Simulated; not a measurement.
**Single-point calculation of ZnGaNO**

System: ZnGaNO (Pmc2₁, 8 atoms in the cell).
Method: DFT PBE, scalar-relativistic, plane waves, PAW, no spin polarisation.

The structure derives from a Materials Project entry. Figures and captions count atoms from 1; the log counts them from 0 in places.

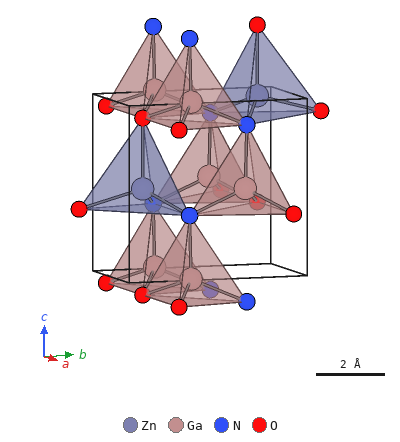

Fig. 1: The input geometry (polyhedral view of the cell of the calculation, seen slightly off an axis; polyhedra are completed across the faces of the cell). An atom can appear more than once, as a periodic image.

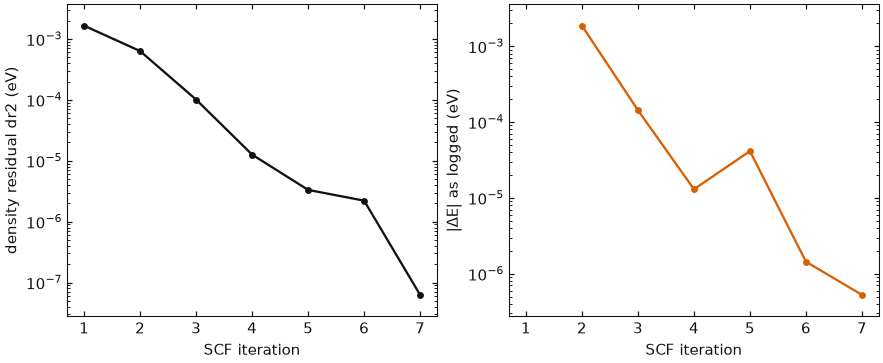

Fig. 2: Convergence of the self-consistent field: density residual dr2 and size of the energy change against the SCF iteration. The residual falls at every step.

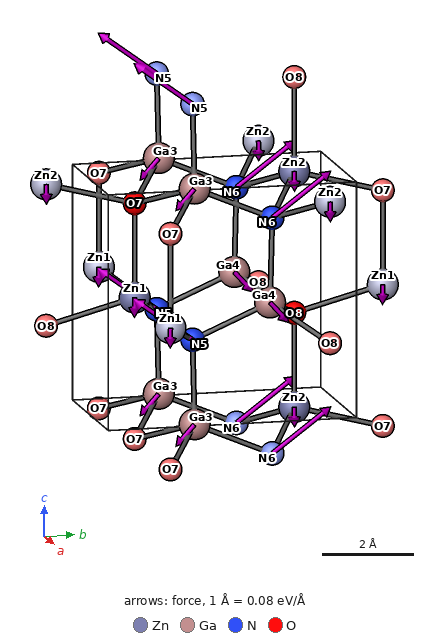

Fig. 3: Forces on the atoms as pink arrows (ball-and-stick view of the cell of the calculation, seen slightly off an axis; neighbours outside the cell are drawn fainter; atoms are numbered from 1 in the order of the input); the smallest are left out. The largest act on N5, N6 (0.13 eV/Å); Ga3, Ga4 (0.05 eV/Å). The geometry is not a stationary point of this energy.

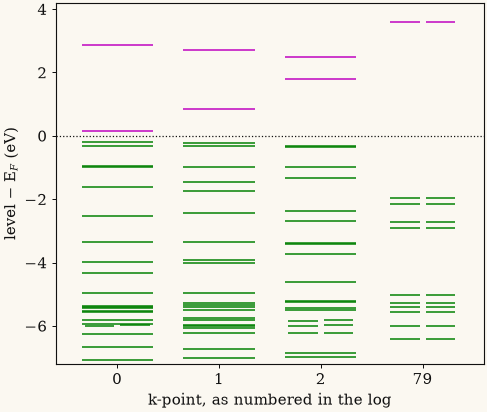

Fig. 4: Kohn–Sham levels near the Fermi level (dotted) at the few k-points that the log prints; levels within 0.02 eV of each other stand side by side. Among these points the highest filled and lowest empty levels are 0.36 eV apart; the gap on the full mesh, 0.33 eV, has an edge at a point that isn't printed.

The input and output of the run follow.

### Input
```yaml
crystal:
  lattice:
    - [3.269982, 0.0, 0.0]
    - [0.0, 5.623739, 0.0]
    - [0.0, 0.0, 5.304664]
  atoms:
    - { symbol: Zn, position: [0.5, 0.17842, 0.489966] }
    - { symbol: Zn, position: [0.5, 0.82158, 0.989966] }
    - { symbol: Ga, position: [0.0, 0.347903, 0.007515] }
    - { symbol: Ga, position: [0.0, 0.652097, 0.507515] }
    - { symbol: "N", position: [0.0, 0.339409, 0.366548] }
    - { symbol: "N", position: [0.0, 0.660591, 0.866548] }
    - { symbol: O, position: [0.5, 0.178427, 0.889967] }
    - { symbol: O, position: [0.5, 0.821573, 0.389967] }
basis:
  ecutwfc: 500
  fft_grid_basis: typed
kpoints:
  mp_grid: { grid: [8, 6, 6] }
hamiltonian:
  xc: pbe
  pseudopotentials: { kind: paw }
scf:
  occupations: { method: gaussian, width: 0.05 }
output:
  forces: true
  stress: true
  eigenvalues: true
  bader: true
  write_density: true
  volumetric_format: npy
  elf: true
```

Command:
```bash
dft run input.yaml --threads 2 --pin off --max-ram 4096MiB --backend cpu --events-out ev --progress --plain --runs-dir out
```

### The program's output
```
Engine: dft, aarch64-unknown-linux-gnu
Pseudopotentials: kind: paw
Pseudopotential: Zn, paw, valence charge 12, recommended cutoff 420 eV (normal), Zn.paw
Pseudopotential: Ga, paw, valence charge 13, recommended cutoff 420 eV (normal), Ga.paw
Pseudopotential: N, paw, valence charge 5, recommended cutoff 420 eV (normal), N.paw
Pseudopotential: O, paw, valence charge 6, recommended cutoff 420 eV (normal), O.paw
Functional definition: PBE
  parameter kappa = 0.804
  parameter beta = 0.06672455060314922
  exchange = pbe_x(kappa = kappa, mu = beta*pi^2/3)
  correlation = pbe_c(beta = beta)
Crystal: 8 atoms, lattice volume = 97.550 Å³
Basis set: ecut = 500 eV, 2481 PW (Γ), exchange–correlation on 48×90×80 points (8 copies of the dense FFT grid, shifted against one another)
Bands: 44, of which v1, the nominal top of the filled ones, is band 36 counted from 1 (35 counted from 0)
Symmetry: 4 space group operations
Space group: Pmc21 (ITA 26), of the structure as read, at distance tolerance 4.6e-5 Å
k-points: 80 of 288 (time reversal used)
Non-local potential: Zn, projectors of the file, l = 0: 2, l = 1: 2, l = 2: 3, l = 3: 1
Non-local potential: Ga, projectors of the file, l = 0: 2, l = 1: 2, l = 2: 3, l = 3: 1
Non-local potential: N, projectors of the file, l = 0: 2, l = 1: 2, l = 2: 1
Non-local potential: O, projectors of the file, l = 0: 2, l = 1: 2, l = 2: 1
PAW form: soft (Blöchl's): semilocal exchange-correlation on the pseudo side does not see the compensation charge
PAW one-centre angular grid: Zn, 590 points (default); XC on 64 Gauss nodes
PAW one-centre angular grid: Ga, 590 points (default); XC on 64 Gauss nodes
PAW one-centre angular grid: N, 110 points (default); XC on 64 Gauss nodes
PAW one-centre angular grid: O, 110 points (default); XC on 64 Gauss nodes
Initial density: superposition of atomic densities (neutral atoms: chi_scale 0, normalization atom), corrected by the library's trained network
Initial wavefunctions: pseudopotential atomic-orbital guess
Functional: x = pbe(κ = 0.804, μ = 0.2195149727645171), c = pbe(β = 0.06672455060314922)
SCF iter   1: F=—  HF=-16109.100239 eV  |F-HF|=—  |Δ(HF+E_count)|=         —  Δρ=1.90e-3  dr2=1.65e-3  ethr=1.77e-3  ⟨swp⟩=6.2  Hψ=13189  notcnv=0  defer=1
preconditioner: auto → Resta (q_TF=auto, 2.594 Å⁻¹)  ε∞=5.9  [insulator: Δε(μ)=0.343 eV  Ē_g=14.339 eV  σ=0.050 eV  W_gap=1.00  n_scr=34 (ndim 8)  ℏωp=31.9 eV  f_vac=0.026  D(μ)=0.00/eV (n_scr^D=0)  ε∞_Penn≈5.9]
SCF iter   2: F=—  HF=-16109.102101 eV  |F-HF|=—  |Δ(HF+E_count)|=   1.86e-3  Δρ=1.06e-3  dr2=6.32e-4  ethr=2.29e-6  ⟨swp⟩=2.2  Hψ=6949  notcnv=0  defer=24
SCF iter   3: F=—  HF=-16109.102244 eV  |F-HF|=—  |Δ(HF+E_count)|=   1.43e-4  Δρ=3.15e-4  dr2=1.01e-4  ethr=8.77e-7  ⟨swp⟩=2.0  Hψ=5843  notcnv=0  defer=24
SCF iter   4: F=—  HF=-16109.102231 eV  |F-HF|=—  |Δ(HF+E_count)|=   1.30e-5  Δρ=1.06e-4  dr2=1.26e-5  ethr=1.40e-7  ⟨swp⟩=2.0  Hψ=5042  notcnv=0  defer=24
SCF iter   5: F=—  HF=-16109.102272 eV  |F-HF|=—  |Δ(HF+E_count)|=   4.13e-5  Δρ=5.08e-5  dr2=3.32e-6  ethr=1.76e-8  ⟨swp⟩=2.0  Hψ=5072  notcnv=0  defer=24
SCF iter   6: F=—  HF=-16109.102274 eV  |F-HF|=—  |Δ(HF+E_count)|=   1.44e-6  Δρ=5.33e-5  dr2=2.21e-6  ethr=4.61e-9  ⟨swp⟩=2.0  Hψ=6204  notcnv=0  defer=24
SCF iter   7: F=-16109.102273 eV  HF=-16109.102273 eV  |F-HF|=4.64e-8  |Δ(HF+E_count)|=   5.26e-7  Δρ=9.72e-6  dr2=6.27e-8  ethr=1.39e-10  ⟨swp⟩=7.4  Hψ=17142  notcnv=0
SCF 1 converged in 7 iterations: F = -16109.102273 eV  dr2 = 6.27e-8
  greatest PAW one-centre occupation: 0.996 electrons in one spin orbital (limit 2), on the Ga atom at site 3 (counted from 0), in its partial waves of l = 2
SCF converged after 7 iterations
Free energy (F): -16109.102273 eV
Harris-Foulkes:  -16109.102273 eV  (|F-HF|=4.64e-8)
Internal energy: -16109.102273 eV  (E = F + TS)
E sigma→0 (E₀):  -16109.102273 eV
Fermi energy:    8.599277 eV
--- Per-component energies (eV) ---
  E_band       = 8.629198
  E_kinetic    = 1100.203178
  E_local      = -8083.183259  (includes V_loc(G=0)·N_el)
  E_nonlocal   = 2283.084700
  E_hartree    = 3509.131100
  E_xc         = -675.881814
  E_vxc        = -555.817676  (∫ρ·V_xc dr)
  E_paw        = -8220.563455  (= ΣΔE_a)
  E_vpaw       = -1753.928302  (= ΣTr[D̂ρ^β])
  E_aug_tail   = 0.001893  (compensation charges beyond the density's cutoff)
  E_ewald      = -6021.894617
  E_smearing   = -0.000000  (= −TS)
  E_closure    = 0.000000  (closes the sum)
  Σ components = -16109.102273   (vs F -16109.102273, Δ=0.00e0)
--- Forces (eV/Å), atoms counted from 1 ---
  atom   1  Zn     0.00000000    -0.00060207    -0.03821462
  atom   2  Zn     0.00000000     0.00060207    -0.03821462
  atom   3  Ga     0.00000000    -0.03552764    -0.03965053
  atom   4  Ga     0.00000000     0.03552764    -0.03965053
  atom   5  N      0.00000000    -0.10793896     0.07979388
  atom   6  N      0.00000000     0.10793896     0.07979388
  atom   7  O      0.00000000     0.00539186    -0.00195244
  atom   8  O      0.00000000    -0.00539186    -0.00195244
  max |Σ_I F_I| component: 4.74e-5 eV/Å
--- Stress (GPa, compression-positive) ---
       -0.704046       0.000000      -0.000000
        0.000000      -0.334176       0.000000
       -0.000000       0.000000      -0.115688
  P = ⅓ Tr σ = -0.3846 GPa (-3.846 kbar)
--- Band table (eV; the first three rows and the last of 80) ---
  k-point 0: bands = ["-10.3661", "-10.1098", "-6.7949", "-6.6535", "-5.5771", "-5.5722", "-5.5456", "-5.5205", "-5.4507", "-5.4100", "-5.3933", "-5.3466", "-4.5241", "-3.9500", "1.5343", "1.9390", "2.3394", "2.6062", "2.6121", "2.6516", "2.7811", "3.0369", "3.0828", "3.1581", "3.2057", "3.2304", "3.6223", "4.2827", "4.6080", "5.2515", "6.0666", "6.9904", "7.6189", "7.6459", "8.2897", "8.3998", "8.7608", "11.4814", "13.8329", "13.9577", "14.4392", "15.6478", "16.3168", "17.9462"]
  k-point 1: bands = ["-10.3449", "-10.1226", "-6.7724", "-6.6505", "-5.5771", "-5.5729", "-5.5531", "-5.5243", "-5.4415", "-5.4062", "-5.3899", "-5.3496", "-4.5267", "-4.0527", "1.5722", "1.8840", "2.3800", "2.5232", "2.6086", "2.6409", "2.7908", "2.8405", "3.0898", "3.2099", "3.2558", "3.3273", "3.6288", "4.5992", "4.6846", "5.2405", "6.1771", "6.8581", "7.1456", "7.6246", "8.2704", "8.3588", "9.4489", "11.3121", "13.6910", "13.7273", "14.8223", "15.6051", "16.3819", "17.6816"]
  k-point 2: bands = ["-10.2897", "-10.1610", "-6.7195", "-6.6498", "-5.5770", "-5.5746", "-5.5604", "-5.5359", "-5.4234", "-5.4014", "-5.3809", "-5.3577", "-4.5162", "-4.2689", "1.6230", "1.7572", "2.3726", "2.3870", "2.6025", "2.6192", "2.7681", "2.7827", "3.1074", "3.1688", "3.3684", "3.3947", "3.9715", "4.8667", "5.1872", "5.2235", "5.9212", "6.2354", "7.2629", "7.6199", "8.2325", "8.2752", "10.3817", "11.0728", "13.3201", "13.3394", "15.3194", "15.6484", "16.6162", "17.2759"]
  k-point 79: bands = ["-9.9892", "-9.9892", "-6.4780", "-6.4780", "-5.5128", "-5.5128", "-5.4492", "-5.4492", "-5.4079", "-5.4079", "-5.2029", "-5.2029", "-4.2138", "-4.2138", "1.1641", "1.1641", "2.1755", "2.1755", "2.6083", "2.6083", "3.0431", "3.0431", "3.1818", "3.1818", "3.3313", "3.3313", "3.5675", "3.5675", "5.6893", "5.6893", "5.8682", "5.8682", "6.4416", "6.4416", "6.6500", "6.6500", "12.1915", "12.1915", "13.3304", "13.3304", "15.3346", "15.3346", "16.1297", "16.1297"]
--- Bader charges: 8 sites ---
  site symbol  charge [e]  shift [e]
     0     Zn      1.1127     0.0103
     1     Zn      1.1127     0.0103
     2     Ga      1.6420     0.0109
     3     Ga      1.6420     0.0109
     4      N     -1.5038     0.0145
     5      N     -1.5038     0.0145
     6      O     -1.2509     0.0067
     7      O     -1.2509     0.0067
  estimated error of the sums over rays = 2.4e-4 e
```

### Summary

- outcome: converged
- space group (tolerance 0.01 Å): Pmc2₁ (26)
- electrons treated: 72
- free energy: −16109.1023 eV
- Fermi energy: 8.599 eV
- gap on the k-point mesh: 0.33 eV
- pressure: −0.38 GPa
- largest force (length of the vector): 0.134 eV/Å
- hardware: 2 threads of Arm Neoverse N1, 98 GiB of memory available, shared host
- wall time: 2.1 min (CPU time 4.1 min)
- peak memory: 0.58 GiB
